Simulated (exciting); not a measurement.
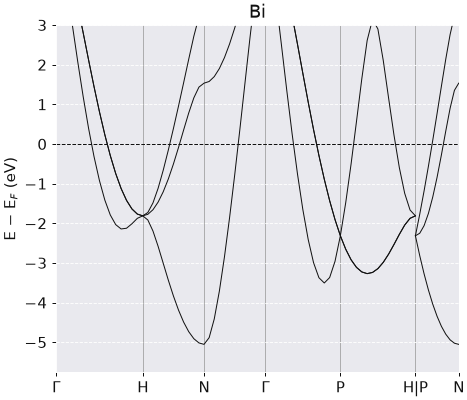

Band structure. Energies are counted from the Fermi level.

> What lattice type does the k path imply?

A body-centred cubic lattice: the path Γ–H–N–Γ–P–H|P–N runs through the special points of its Brillouin zone.

The exciting input:

```xml
<input>
  <title>Bi</title>
  <structure speciespath="./" tshift="false">
    <crystal scale="1">
      <basevect>-3.744361040074 3.744361040074 3.744361040074</basevect>
      <basevect>3.744361040074 -3.744361040074 3.744361040074</basevect>
      <basevect>3.744361040074 3.744361040074 -3.744361040074</basevect>
    </crystal>
    <species speciesfile="Bi.xml" rmt="2.3">
      <atom coord="0.000000000000 0.000000000000 0.000000000000"/>
    </species>
  </structure>
  <groundstate do="fromscratch" ngridk="9 9 9" rgkmax="9" gmaxvr="14" lmaxapw="10" lmaxmat="10" lmaxvr="8" xctype="LDA_PW" stype="Fermi Dirac" swidth="0.00183747" nempty="8" ValenceRelativity="iora*" epsengy="1e-05" epspot="1e-05" maxscl="60" outputlevel="normal"/>
  <properties>
    <bandstructure>
      <plot1d>
        <path steps="80">
          <point coord="0 0 0" label="G"/>
          <point coord="0.5 -0.5 0.5" label="H"/>
          <point coord="0 0 0.5" label="N"/>
          <point coord="0 0 0" label="G"/>
          <point coord="0.25 0.25 0.25" label="P"/>
          <point coord="0.5 -0.5 0.5" label="H" breakafter="true"/>
          <point coord="0.25 0.25 0.25" label="P"/>
          <point coord="0 0 0.5" label="N"/>
        </path>
      </plot1d>
    </bandstructure>
    <dos nwdos="300" winddos="-0.6 0.5" inttype="tetra" ngrdos="100" nsmdos="0"/>
  </properties>
</input>
```

System: bcc Bi, space group Im-3m (No. 229), 1 atom in the primitive cell.

Level of theory: LDA, all-electron LAPW+lo, shipped species files, valence relativity iora*, no spin polarisation, no spin-orbit coupling, 9×9×9 k mesh, Fermi-Dirac smearing of 0.05 eV; code exciting sodium.

> Metal, semiconductor or insulator?

A metal: 3 bands cross the Fermi level along this path.

> On which lines of the path do bands cross the Fermi level?

Bands cross the Fermi level on every line of the path.

Spin-orbit coupling is left out, which matters for Bi. This isn't the form of Bi at room conditions, which is rhombohedral.

Time and hardware: the LDA band structure behind this took 28 s on one thread of Arm Neoverse V2. The command was `OMP_NUM_THREADS=1 exciting_smp`. The host was shared, so the time is rough.
